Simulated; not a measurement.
Run report: NiBi3Si3, geometry relaxation (part 1 of 3)

The run: geometry relaxation of NiBi3Si3 (Imm2, 7 atoms in the cell). Method and program: DFT PBE, scalar-relativistic, plane waves, PAW, no spin polarisation.

The structure derives from a Materials Project entry. It belongs to a series of runs on one base structure; here: La -> Bi on all its sites, cell and atoms relaxed. Figures and captions count atoms from 1; the log counts them from 0 in places.

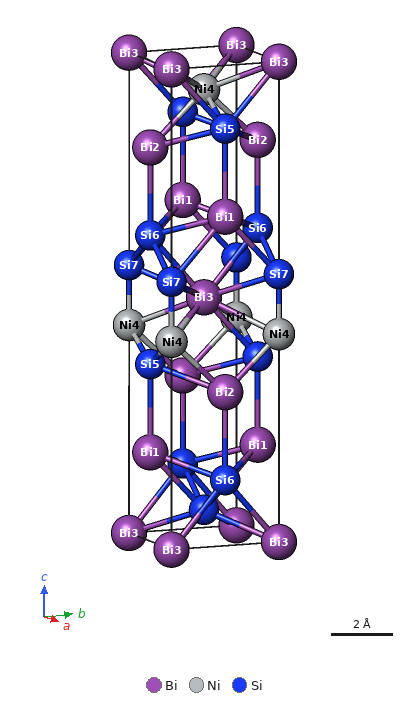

*The input geometry (ball-and-stick view of the cell 2 times as large as that of the calculation, set on its symmetry axes, seen slightly off an axis; atoms are numbered from 1 in the order of the input). An atom can appear more than once, as a periodic image.*

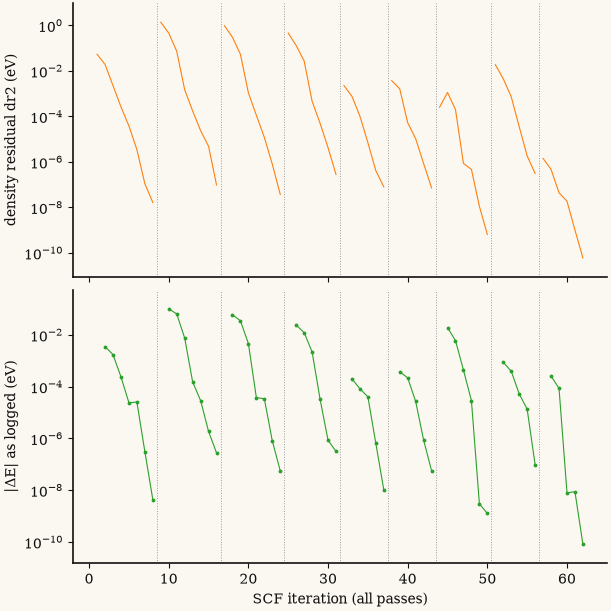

*Convergence of the self-consistent field: density residual dr2 and size of the energy change against the SCF iteration. The dotted lines part the SCF passes of the relaxation: geometry steps, rejected trials and re-solves on a re-selected basis.*

The 9 passes take 6 to 8 iterations each, 62 in all.

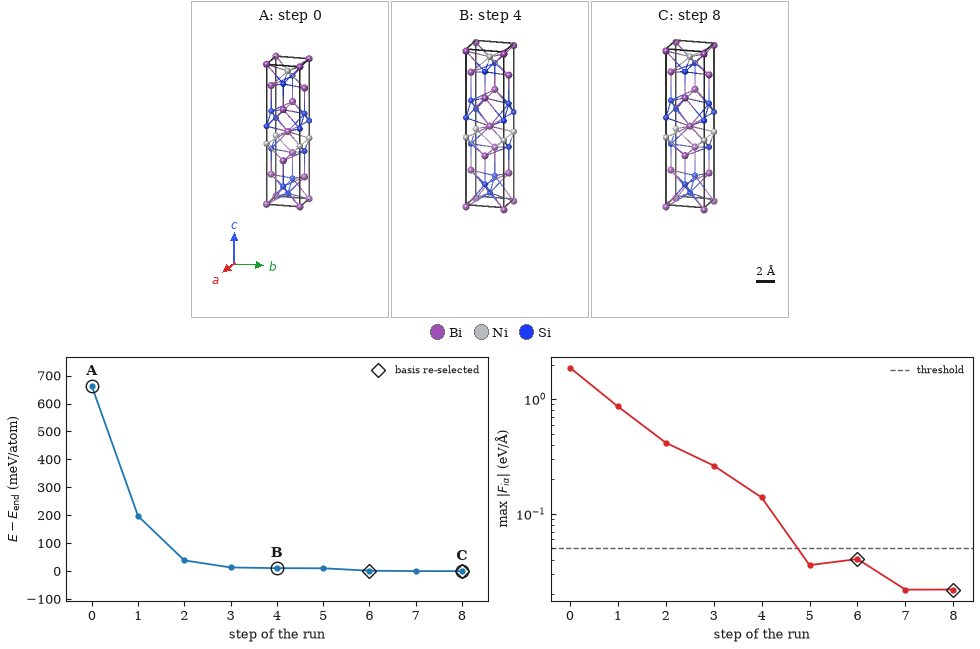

*Frames of the relaxation (ball-and-stick view of the cell 2 times as large as that of the calculation, set on its symmetry axes, seen slightly off an axis) above the curves, on which the letters mark them (the first geometry is step 0 here and step 1 in the log).*

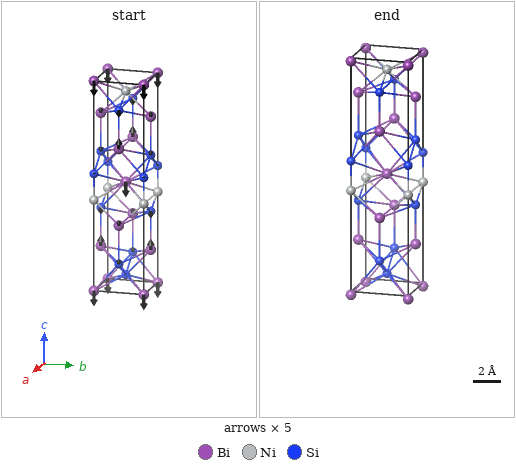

*Before (left) and after (right) the relaxation, at one scale (ball-and-stick view of the cell 2 times as large as that of the calculation, set on its symmetry axes, seen slightly off an axis). The black arrows give the displacements (without the part carried along by the change of the cell), magnified 5 times.*

The atom that moves furthest relative to the cell is Bi3 (0.24 Å). Largest moves by element: Bi 0.24 Å, Si 0.11 Å, Ni 0.01 Å. The volume changes by +36.6 %, with a 3.619 → 3.869 Å (+6.9 %), b 3.886 → 4.456 Å (+14.7 %), c 16.221 → 18.070 Å (+11.4 %). Among the contacts that change: Bi3–Si6 2.951 → 3.577 Å, Bi1–Si7 2.839 → 3.318 Å, Bi3–Si7 2.816 → 3.228 Å, Bi2–Si6 2.971 → 3.315 Å. The space group stays Imm2 (No. 44). The energy falls by 662 meV per atom in 6 geometry steps. Largest force component: 1.9 eV/Å at the start, 0.022 eV/Å at the end. The pressure goes from 45.47 to −0.03 GPa. 1 further SCF at an unchanged geometry re-selected the plane-wave basis for the new cell. The energy change given includes the shifts at the re-selections in mid-walk, which come without any move. A last SCF at the same geometry on a re-selected plane-wave basis shifts the energy by −0.1 meV per atom. (Atoms are counted from 1 in the order of the input.)

These pictures come from the run below.

**Input**
```yaml
crystal:
  lattice:
    - [-1.8097067947, 1.943085772, 8.1107228521]
    - [1.8097067947, -1.943085772, 8.1107228521]
    - [1.8097067947, 1.943085772, -8.1107228521]
  atoms:
    - { symbol: Bi, position: [0.8149143735, 0.3149143735, 0.5] }
    - { symbol: Bi, position: [0.1802470898, 0.6802470898, 0.5] }
    - { symbol: Bi, position: [0.0002567001, 0.0002567001, 0.0] }
    - { symbol: Ni, position: [0.5673344334, 0.5673344334, 0.0] }
    - { symbol: Si, position: [0.6313494511, 0.1313494511, 0.5] }
    - { symbol: Si, position: [0.3633747465, 0.8633747465, 0.5] }
    - { symbol: Si, position: [0.4425222056, 0.4425222056, 0.0] }
basis:
  ecutwfc: 420
kpoints:
  mp_grid: { grid: [8, 8, 8] }
hamiltonian:
  xc: pbe
scf:
  occupations: { method: gaussian, width: 0.1 }
output:
  forces: true
  stress: true
  eigenvalues: true
relax:
  adjacent_minimum: "off"
  f_tol: 0.05
  max_steps: 50
  cell: { stress_tol: 0.5 }
```

Launch command:
```bash
dft run input.yaml --threads 8 --pin off --max-ram 14336MiB --backend cpu --events-out ev --progress --plain --runs-dir out
```

**What the program printed**
```
basis.fft_grid_basis auto: the FFT boxes are laid along the combinations [[1, 0, 1], [0, 1, 1], [0, 0, 1]] of the cell's own vectors, 3.886, 3.619 and 8.534 Å long. The dense box has 27×25×60 points. Along the cell's own vectors, as sized, it would have 60×60×60, 5.33 times as many. Of the 4 symmetry operations that the crystal satisfies within crystal.symmetry.tolerance (time reversal apart; of a slab, those that keep its plane) the dense box along the cell's own vectors carries 4, and the one as laid loses 3 of those. basis.fft_grid_basis: typed keeps the cell's own vectors: state it where this run's energies or levels are differenced outside the engine with another run's, or held beside a run that keeps those vectors.
Engine: dft, aarch64-unknown-linux-gnu
Pseudopotentials: kind: paw
Pseudopotential: Bi, paw, valence charge 15, recommended cutoff 420 eV (normal), Bi.paw
Pseudopotential: Ni, paw, valence charge 18, recommended cutoff 420 eV (normal), Ni.paw
Pseudopotential: Si, paw, valence charge 4, recommended cutoff 420 eV (normal), Si.paw
Functional definition: PBE
  parameter kappa = 0.804
  parameter beta = 0.06672455060314922
  exchange = pbe_x(kappa = kappa, mu = beta*pi^2/3)
  correlation = pbe_c(beta = beta)
Crystal: 7 atoms, lattice volume = 114.083 Å³
Basis set: ecut = 420 eV, 2215 PW (Γ), FFT grids on a1+a3, a2+a3, a3, exchange–correlation on 54×50×120 points (8 copies of the dense FFT grid, shifted against one another)
Bands: 45, of which v1, the nominal top of the filled ones, is band 38 counted from 1 (37 counted from 0)
Symmetry: 4 space group operations
Space group: Imm2 (ITA 44), of the structure as read, at distance tolerance 4.8e-5 Å
k-points: 95 of 512 (time reversal used)
Non-local potential: Bi, projectors of the file, l = 0: 2, l = 1: 2, l = 2: 2, l = 3: 2
Non-local potential: Ni, projectors of the file, l = 0: 3, l = 1: 2, l = 2: 3, l = 3: 1
Non-local potential: Si, projectors of the file, l = 0: 2, l = 1: 2, l = 2: 2
PAW form: soft (Blöchl's): semilocal exchange-correlation on the pseudo side does not see the compensation charge
PAW one-centre angular grid: Bi, 590 points (default); XC on 64 Gauss nodes
PAW one-centre angular grid: Ni, 590 points (default); XC on 64 Gauss nodes
PAW one-centre angular grid: Si, 110 points (default); XC on 64 Gauss nodes
Initial density: superposition of atomic densities (neutral atoms: chi_scale 0, normalization atom), corrected by the library's trained network
Initial wavefunctions: pseudopotential atomic-orbital guess
Functional: x = pbe(κ = 0.804, μ = 0.2195149727645171), c = pbe(β = 0.06672455060314922)
SCF iter   1: F=—  HF=-44930.481669 eV  |F-HF|=—  |Δ(HF+E_count)|=         —  Δρ=5.80e-3  dr2=5.42e-2  ethr=1.77e-3  ⟨swp⟩=8.2  Hψ=18609  notcnv=0  defer=1
preconditioner: auto → Kerker (q_TF=auto, 2.544 Å⁻¹)  [metal: Δε(μ)=0.010 eV  Ē_g=16.170 eV  σ=0.100 eV  W_gap=0.05  n_scr=38 (ndim 8)  ℏωp=28.5 eV  f_vac=0.000  D(μ)=3.13/eV (n_scr^D=20)]
SCF iter   2: F=—  HF=-44930.478134 eV  |F-HF|=—  |Δ(HF+E_count)|=   3.54e-3  Δρ=2.68e-3  dr2=1.92e-2  ethr=7.22e-5  ⟨swp⟩=1.0  Hψ=5042  notcnv=0  defer=5
SCF iter   3: F=—  HF=-44930.476397 eV  |F-HF|=—  |Δ(HF+E_count)|=   1.74e-3  Δρ=8.28e-4  dr2=2.26e-3  ethr=2.56e-5  ⟨swp⟩=1.6  Hψ=4170  notcnv=0  defer=5
SCF iter   4: F=—  HF=-44930.476156 eV  |F-HF|=—  |Δ(HF+E_count)|=   2.40e-4  Δρ=4.90e-4  dr2=2.63e-4  ethr=3.01e-6  ⟨swp⟩=2.0  Hψ=5091  notcnv=0  defer=5
SCF iter   5: F=—  HF=-44930.476132 eV  |F-HF|=—  |Δ(HF+E_count)|=   2.39e-5  Δρ=1.95e-4  dr2=3.81e-5  ethr=3.51e-7  ⟨swp⟩=2.0  Hψ=5620  notcnv=0  defer=5
SCF iter   6: F=—  HF=-44930.476107 eV  |F-HF|=—  |Δ(HF+E_count)|=   2.55e-5  Δρ=4.91e-5  dr2=3.47e-6  ethr=5.08e-8  ⟨swp⟩=2.0  Hψ=5111  notcnv=0  defer=5
SCF iter   7: F=—  HF=-44930.476107 eV  |F-HF|=—  |Δ(HF+E_count)|=   3.10e-7  Δρ=9.21e-6  dr2=1.10e-7  ethr=4.63e-9  ⟨swp⟩=2.1  Hψ=5993  notcnv=0  defer=5
SCF iter   8: F=-44930.476107 eV  HF=-44930.476107 eV  |F-HF|=8.10e-9  |Δ(HF+E_count)|=   4.33e-9  Δρ=3.22e-6  dr2=1.65e-8  ethr=1.33e-10  ⟨swp⟩=9.9  Hψ=19217  notcnv=0
SCF 1 converged in 8 iterations: F = -44930.476107 eV  dr2 = 1.65e-8
  greatest PAW one-centre occupation: 1.001 electrons in one spin orbital (limit 2), on the Ni atom at site 3 (counted from 0), in its partial waves of l = 1
relax step   1: F+E_penalty+E_count = -44930.47610671 eV  Δ(F+E_penalty+E_count) = +0.000e0 eV  max|allowed force component| = 1.880e0 eV/Å  Δτ_max = 0.0000 Å  P = +45.472 GPa  Ω = 114.083 Å³  (8 SCF iters, dr2 threshold 1.00e-7 eV, accepted)
Crystal: 7 atoms, lattice volume = 130.495 Å³
Basis set: ecut = 420 eV, 2541 PW (Γ), FFT grids on a1+a3, a2+a3, a3, exchange–correlation on 54×50×120 points (8 copies of the dense FFT grid, shifted against one another)
Initial density: handed on by an earlier stage of this run
Initial wavefunctions: those handed on with the density
iter 1 solved again at ethr=1.75e-3 eV; its pass at ethr=3.10e-3 eV (dr2=1.31e0 eV) is discarded
SCF iter   1: F=—  HF=-44933.908703 eV  |F-HF|=—  |Δ(HF+E_count)|=         —  Δρ=2.19e-2  dr2=1.37e0  ethr=1.75e-3  ⟨swp⟩=1.0  Hψ=26438  notcnv=0
preconditioner: auto → Kerker (q_TF=auto, 2.488 Å⁻¹)  [metal: Δε(μ)=0.020 eV  Ē_g=15.654 eV  σ=0.100 eV  W_gap=0.11  n_scr=38 (ndim 8)  ℏωp=26.6 eV  f_vac=0.000  D(μ)=3.75/eV (n_scr^D=26)]
SCF iter   2: F=—  HF=-44933.806678 eV  |F-HF|=—  |Δ(HF+E_count)|=   1.02e-1  Δρ=9.60e-3  dr2=4.61e-1  ethr=1.75e-3  ⟨swp⟩=2.0  Hψ=4924  notcnv=0
SCF iter   3: F=—  HF=-44933.741542 eV  |F-HF|=—  |Δ(HF+E_count)|=   6.51e-2  Δρ=6.72e-3  dr2=7.35e-2  ethr=6.15e-4  ⟨swp⟩=2.1  Hψ=6663  notcnv=0  defer=4
SCF iter   4: F=—  HF=-44933.733954 eV  |F-HF|=—  |Δ(HF+E_count)|=   7.59e-3  Δρ=7.37e-4  dr2=1.49e-3  ethr=9.80e-5  ⟨swp⟩=1.9  Hψ=6270  notcnv=0  defer=4
SCF iter   5: F=—  HF=-44933.733800 eV  |F-HF|=—  |Δ(HF+E_count)|=   1.53e-4  Δρ=3.04e-4  dr2=1.74e-4  ethr=1.99e-6  ⟨swp⟩=2.0  Hψ=6027  notcnv=0  defer=4
SCF iter   6: F=—  HF=-44933.733771 eV  |F-HF|=—  |Δ(HF+E_count)|=   2.93e-5  Δρ=7.71e-5  dr2=2.37e-5  ethr=2.32e-7  ⟨swp⟩=2.1  Hψ=7215  notcnv=0  defer=4
SCF iter   7: F=—  HF=-44933.733769 eV  |F-HF|=—  |Δ(HF+E_count)|=   1.86e-6  Δρ=4.30e-5  dr2=4.85e-6  ethr=3.16e-8  ⟨swp⟩=2.0  Hψ=6570  notcnv=0  defer=4
SCF iter   8: F=-44933.733769 eV  HF=-44933.733769 eV  |F-HF|=9.97e-8  |Δ(HF+E_count)|=   2.78e-7  Δρ=6.11e-6  dr2=9.71e-8  ethr=9.33e-10  ⟨swp⟩=8.9  Hψ=22110  notcnv=0
SCF 2 converged in 8 iterations: F = -44933.733769 eV  dr2 = 9.71e-8
relax step   2: F+E_penalty+E_count = -44933.73376892 eV  Δ(F+E_penalty+E_count) = -3.258e0 eV  max|allowed force component| = 8.636e-1 eV/Å  Δτ_max = 0.0606 Å  P = +18.589 GPa  Ω = 130.495 Å³  energy of the carried Pulay correction = -5.901e-3 eV  (8 SCF iters, dr2 threshold 7.00e-7 eV, accepted)
Crystal: 7 atoms, lattice volume = 144.905 Å³
Basis set: ecut = 420 eV, 2845 PW (Γ), FFT grids on a1+a3, a2+a3, a3, exchange–correlation on 54×50×120 points (8 copies of the dense FFT grid, shifted against one another)
iter 1 solved again at ethr=1.25e-3 eV; its pass at ethr=3.10e-3 eV (dr2=9.37e-1 eV) is discarded
SCF iter   1: F=—  HF=-44934.944949 eV  |F-HF|=—  |Δ(HF+E_count)|=         —  Δρ=1.84e-2  dr2=9.71e-1  ethr=1.25e-3  ⟨swp⟩=1.1  Hψ=26616  notcnv=0
preconditioner: auto → Kerker (q_TF=auto, 2.445 Å⁻¹)  [metal: Δε(μ)=0.004 eV  Ē_g=15.222 eV  σ=0.100 eV  W_gap=0.02  n_scr=42 (ndim 8)  ℏωp=25.2 eV  f_vac=0.000  D(μ)=4.05/eV (n_scr^D=26)]
SCF iter   2: F=—  HF=-44934.884457 eV  |F-HF|=—  |Δ(HF+E_count)|=   6.05e-2  Δρ=7.49e-3  dr2=3.02e-1  ethr=1.25e-3  ⟨swp⟩=2.0  Hψ=4918  notcnv=0
SCF iter   3: F=—  HF=-44934.849223 eV  |F-HF|=—  |Δ(HF+E_count)|=   3.52e-2  Δρ=5.48e-3  dr2=5.38e-2  ethr=4.02e-4  ⟨swp⟩=2.0  Hψ=4815  notcnv=0
SCF iter   4: F=—  HF=-44934.844568 eV  |F-HF|=—  |Δ(HF+E_count)|=   4.66e-3  Δρ=7.30e-4  dr2=1.08e-3  ethr=7.17e-5  ⟨swp⟩=2.0  Hψ=5401  notcnv=0
SCF iter   5: F=—  HF=-44934.844530 eV  |F-HF|=—  |Δ(HF+E_count)|=   3.77e-5  Δρ=1.78e-4  dr2=1.12e-4  ethr=1.44e-6  ⟨swp⟩=2.2  Hψ=7808  notcnv=0
SCF iter   6: F=—  HF=-44934.844565 eV  |F-HF|=—  |Δ(HF+E_count)|=   3.44e-5  Δρ=5.06e-5  dr2=1.20e-5  ethr=1.50e-7  ⟨swp⟩=2.1  Hψ=5831  notcnv=0
SCF iter   7: F=—  HF=-44934.844564 eV  |F-HF|=—  |Δ(HF+E_count)|=   8.06e-7  Δρ=1.59e-5  dr2=7.96e-7  ethr=1.60e-8  ⟨swp⟩=2.0  Hψ=7344  notcnv=0
SCF iter   8: F=-44934.844564 eV  HF=-44934.844564 eV  |F-HF|=2.54e-8  |Δ(HF+E_count)|=   5.62e-8  Δρ=5.15e-6  dr2=3.75e-8  ethr=9.33e-10  ⟨swp⟩=8.9  Hψ=20297  notcnv=0
the search or the solves at the SCF's close seem to have found levels that the self-consistency loop had missed (the run counts 1). By its estimate they hold under 1e-12 electrons; where the run keeps them, the occupations were computed again with them
SCF 3 converged in 8 iterations: F = -44934.844564 eV  dr2 = 3.75e-8
relax step   3: F+E_penalty+E_count = -44934.84456384 eV  Δ(F+E_penalty+E_count) = -1.111e0 eV  max|allowed force component| = 4.174e-1 eV/Å  Δτ_max = 0.0868 Å  P = +5.592 GPa  Ω = 144.905 Å³  energy of the carried Pulay correction = -1.047e-2 eV  (8 SCF iters, dr2 threshold 7.00e-7 eV, accepted)
Crystal: 7 atoms, lattice volume = 153.239 Å³
Basis set: ecut = 420 eV, 3011 PW (Γ), FFT grids on a1+a3, a2+a3, a3, exchange–correlation on 54×50×120 points (8 copies of the dense FFT grid, shifted against one another)
iter 1 solved again at ethr=5.97e-4 eV; its pass at ethr=3.10e-3 eV (dr2=4.48e-1 eV) is discarded
SCF iter   1: F=—  HF=-44935.060355 eV  |F-HF|=—  |Δ(HF+E_count)|=         —  Δρ=1.26e-2  dr2=4.61e-1  ethr=5.97e-4  ⟨swp⟩=1.0  Hψ=25873  notcnv=0
preconditioner: auto → Kerker (q_TF=auto, 2.422 Å⁻¹)  [metal: Δε(μ)=0.011 eV  Ē_g=15.014 eV  σ=0.100 eV  W_gap=0.06  n_scr=42 (ndim 8)  ℏωp=24.6 eV  f_vac=0.000  D(μ)=3.84/eV (n_scr^D=22)]
SCF iter   2: F=—  HF=-44935.036255 eV  |F-HF|=—  |Δ(HF+E_count)|=   2.41e-2  Δρ=4.67e-3  dr2=1.30e-1  ethr=5.97e-4  ⟨swp⟩=1.5  Hψ=4377  notcnv=0
SCF iter   3: F=—  HF=-44935.023961 eV  |F-HF|=—  |Δ(HF+E_count)|=   1.23e-2  Δρ=3.67e-3  dr2=2.73e-2  ethr=1.73e-4  ⟨swp⟩=1.4  Hψ=4566  notcnv=0
SCF iter   4: F=—  HF=-44935.021748 eV  |F-HF|=—  |Δ(HF+E_count)|=   2.21e-3  Δρ=4.40e-4  dr2=4.62e-4  ethr=3.64e-5  ⟨swp⟩=2.0  Hψ=6989  notcnv=0
SCF iter   5: F=—  HF=-44935.021715 eV  |F-HF|=—  |Δ(HF+E_count)|=   3.28e-5  Δρ=1.05e-4  dr2=4.98e-5  ethr=6.16e-7  ⟨swp⟩=2.2  Hψ=5946  notcnv=0  defer=1
SCF iter   6: F=—  HF=-44935.021714 eV  |F-HF|=—  |Δ(HF+E_count)|=   8.51e-7  Δρ=3.89e-5  dr2=4.22e-6  ethr=6.64e-8  ⟨swp⟩=2.2  Hψ=6973  notcnv=0  defer=1
SCF iter   7: F=-44935.021714 eV  HF=-44935.021714 eV  |F-HF|=1.18e-7  |Δ(HF+E_count)|=   3.16e-7  Δρ=1.14e-5  dr2=2.81e-7  ethr=9.33e-10  ⟨swp⟩=8.6  Hψ=23412  notcnv=0
SCF 4 converged in 7 iterations: F = -44935.021714 eV  dr2 = 2.81e-7
relax step   4: F+E_penalty+E_count = -44935.02171379 eV  Δ(F+E_penalty+E_count) = -1.771e-1 eV  max|allowed force component| = 2.636e-1 eV/Å  Δτ_max = 0.1242 Å  P = +0.627 GPa  Ω = 153.239 Å³  energy of the carried Pulay correction = -1.289e-2 eV  (7 SCF iters, dr2 threshold 7.00e-7 eV, accepted)
Crystal: 7 atoms, lattice volume = 153.499 Å³
Basis set: ecut = 420 eV, 3007 PW (Γ), FFT grids on a1+a3, a2+a3, a3, exchange–correlation on 54×50×120 points (8 copies of the dense FFT grid, shifted against one another)
iter 1 solved again at ethr=2.81e-6 eV; its pass at ethr=3.10e-3 eV (dr2=2.10e-3 eV) is discarded
SCF iter   1: F=—  HF=-44935.039965 eV  |F-HF|=—  |Δ(HF+E_count)|=         —  Δρ=1.15e-3  dr2=2.26e-3  ethr=2.81e-6  ⟨swp⟩=2.7  Hψ=25135  notcnv=0
preconditioner: auto → Kerker (q_TF=auto, 2.421 Å⁻¹)  [metal: Δε(μ)=0.006 eV  Ē_g=14.968 eV  σ=0.100 eV  W_gap=0.03  n_scr=42 (ndim 8)  ℏωp=24.5 eV  f_vac=0.000  D(μ)=3.60/eV (n_scr^D=20)]
SCF iter   2: F=—  HF=-44935.039764 eV  |F-HF|=—  |Δ(HF+E_count)|=   2.01e-4  Δρ=5.48e-4  dr2=7.67e-4  ethr=2.81e-6  ⟨swp⟩=1.0  Hψ=4275  notcnv=0
SCF iter   3: F=—  HF=-44935.039680 eV  |F-HF|=—  |Δ(HF+E_count)|=   8.37e-5  Δρ=2.46e-4  dr2=1.03e-4  ethr=1.02e-6  ⟨swp⟩=2.2  Hψ=5070  notcnv=0
SCF iter   4: F=—  HF=-44935.039639 eV  |F-HF|=—  |Δ(HF+E_count)|=   4.07e-5  Δρ=5.71e-5  dr2=7.07e-6  ethr=1.38e-7  ⟨swp⟩=2.0  Hψ=5294  notcnv=0
iter 5 did not close the SCF: its close was put off for the readings that it lacked (scf_convergence_deferred on its scf_iter line)
SCF iter   5: F=-44935.039638 eV  HF=-44935.039639 eV  |F-HF|=2.36e-7  |Δ(HF+E_count)|=   6.45e-7  Δρ=9.96e-6  dr2=4.13e-7  ethr=9.42e-9  ⟨swp⟩=2.0  Hψ=7111  notcnv=0
SCF iter   6: F=-44935.039638 eV  HF=-44935.039639 eV  |F-HF|=6.14e-8  |Δ(HF+E_count)|=   1.03e-8  Δρ=6.39e-6  dr2=8.02e-8  ethr=5.50e-10  ⟨swp⟩=5.0  Hψ=19817  notcnv=0
SCF 5 converged in 6 iterations: F = -44935.039638 eV  dr2 = 8.02e-8
relax step   5: F+E_penalty+E_count = -44935.03963848 eV  Δ(F+E_penalty+E_count) = -1.792e-2 eV  max|allowed force component| = 1.391e-1 eV/Å  Δτ_max = 0.0232 Å  P = +0.268 GPa  Ω = 153.499 Å³  energy of the carried Pulay correction = -1.297e-2 eV  (6 SCF iters, dr2 threshold 7.00e-7 eV, accepted)
Crystal: 7 atoms, lattice volume = 153.978 Å³
Basis set: ecut = 420 eV, 3003 PW (Γ), FFT grids on a1+a3, a2+a3, a3, exchange–correlation on 54×50×120 points (8 copies of the dense FFT grid, shifted against one another)
iter 1 solved again at ethr=4.72e-6 eV; its pass at ethr=3.10e-3 eV (dr2=3.54e-3 eV) is discarded
```

Timing: the PBE cell relaxation behind this (7 atoms in its input) took 85 s of wall time on 8 threads of Arm Neoverse V2, with a peak memory of 0.94 GiB. The host was shared, and the program was a development build.
